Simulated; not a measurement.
**Run report: MgBH$_{4}$O (charge +1), single-point calculation**

MgBH$_{4}$O, charge +1, computed with RKS wB97M-V/def2-TZVPP.

The geometry comes from this level: PBE0-D4/def2-TZVP.

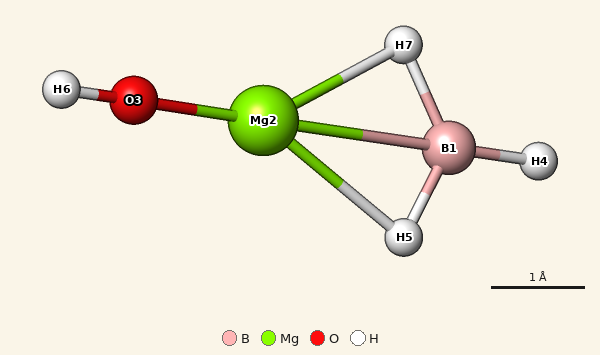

**Figure 1.** The structure as given in the input (ball-and-stick view, seen at a tilt; atoms are numbered from 1 in the order of the input). Sticks mark near contacts. Bond lengths as drawn: B–H 1.18 to 1.22 Å, B–Mg 2.44 Å, H–Mg 2.13 Å, H–O 0.95 Å and Mg–O 1.71 Å.

The input:
```yaml
crystal:
  periodic: [false, false, false]
  atoms:
    - {symbol: B, position_ang: [-1.855705, 0.046718, -1.247749]}
    - {symbol: Mg, position_ang: [0.143468, 0.127274, 0.142883]}
    - {symbol: O, position_ang: [1.541489, 0.171752, 1.122896]}
    - {symbol: H, position_ang: [-2.822278, 0.008728, -1.921140]}
    - {symbol: H, position_ang: [-1.560445, 1.089253, -0.688995]}
    - {symbol: H, position_ang: [2.321144, 0.201555, 1.664047]}
    - {symbol: H, position_ang: [-1.175045, -0.957170, -1.126269]}
basis:
  gaussian: {orbitals: def2-TZVPP}
total_charge: 1
hamiltonian: {xc: {name: wB97M-V}}
```

Run on 2 threads of Arm Neoverse V1, 95 GiB of memory available, shared host.

Command:
```bash
dft run in.yaml --threads 2 --pin off --events-out ev --progress --plain --max-ram 4352MiB
```

What the program printed:
```
Functional definition: wB97M-V
  name "wB97M-V"
  cite "Mardirossian & Head-Gordon, J. Chem. Phys. 144, 214110 (2016) doi:10.1063/1.4952647"
  cite "Becke, J. Chem. Phys. 107, 8554 (1997) doi:10.1063/1.475007"
  cite "Vydrov & Van Voorhis, J. Chem. Phys. 133, 244103 (2010) doi:10.1063/1.3521275"
  # Of w^i u^j: cxij and so on, Table III.
  parameter omega = 0.3/bohr
  parameter cx = 0.15
  parameter cx01 = 1.007
  parameter cx10 = 0.259
  parameter css00 = 0.443
  parameter css04 = -1.437
  parameter css10 = -4.535
  parameter css20 = -3.390
  parameter css43 = 4.278
  parameter cos00 = 1.000
  parameter cos10 = 1.358
  parameter cos20 = 2.924
  parameter cos21 = -8.812
  parameter cos60 = -1.390
  parameter cos61 = 9.142
  parameter b = 6.0
  parameter c = 0.01
  gx(w, u) = 1 - cx + cx01*u + cx10*w
  gss(w, u) = css00 + css04*u^4 + css10*w + css20*w^2 + css43*w^4*u^3
  gos(w, u) = cos00 + cos10*w + (cos20 + cos21*u)*w^2 + (cos60 + cos61*u)*w^6
  exchange = spin_sum(e_x_unif_sr(omega)*gx(b97_w, b97_u_x)) + cx*exact_x_sr(omega) + exact_x_lr(omega)
  correlation = spin_sum(e_c_pw_mod_same_spin*gss(b97_w, b97_u_same))
      + integral(e_c_pw_mod_opposite_spin*gos(b97_w_opposite, b97_u_opposite)) + vv10(b, c)
844 factors; their error is unknown
232 factors; integrals over basis functions are off by at most 3.3e-5 eV
mean field evaluation 1: about -8211.6191 eV, gradient 9.1e1 eV
mean field evaluation 2: about -8133.9802 eV, gradient 1.7e2 eV
mean field evaluation 4: about -8224.9744 eV, gradient 6.8e0 eV
mean field evaluation 8: about -8225.1095 eV, gradient 1.9e-1 eV
mean field evaluation 16: about -8225.1156 eV, gradient 7.4e-5 eV
mean field -8225.11560848 eV, -302.2674234281 hartree, gradient 7.4e-5 eV, S^2 0.000000; 0 other end points of the search recorded, 0 dependent functions left out
reference -8225.11567046 eV, -302.2674257058 hartree; 14, 14 occupied and 136, 136 virtual orbitals, 844 factors
Total energy: -8225.11567046 eV, -302.2674257058 hartree
```

Key numbers:

- outcome: converged
- total energy: −8225.1157 eV
- SCF solution under orbital rotations: stable
- wall time: 6.5 s (CPU time 12 s)
- peak memory: 0.31 GiB
